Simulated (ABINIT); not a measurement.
# TlCl: electron bands

TlCl (space group Fm3̄m, No. 225); a = 6.439 Å. These bands were taken from an LDA calculation by ABINIT (a plane-wave cutoff of 735 eV). Dots are the computed points. Zero is the top of the valence band.

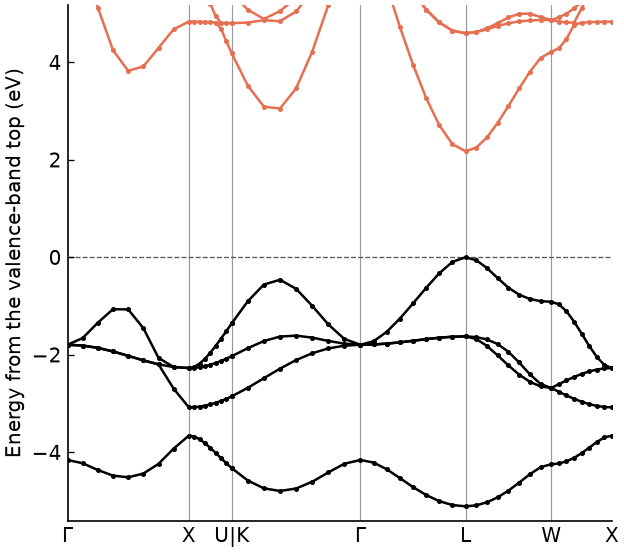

## Questions

1. Where on the path does the valence band peak?
2. Where does the lowest empty state lie?
3. Is the gap on this path direct, and how large is it?

## Answers

1. At L.
2. At L.
3. Direct, 2.18 eV.

LDA as a rule gives too small a gap, so the measured one is probably larger. The run leaves out spin–orbit coupling, which for Tl splits and shifts bands noticeably. This is not the usual form of TlCl, which has the space group Pm3̄m.

Measured cost of this study's runs, whether or not they are used above (ABINIT, LDA, TlCl, 2 atoms, cutoff 27 Ha), all on 4 MPI ranks of Arm Neoverse N1, shared host:

| run | k-mesh | wall time |
| --- | --- | --- |
| SCF | 6×6×6 | 17 s |
| bands | – | 33 s |

Each time is that of one step. Some steps read the files of earlier runs, which need not all be listed here.
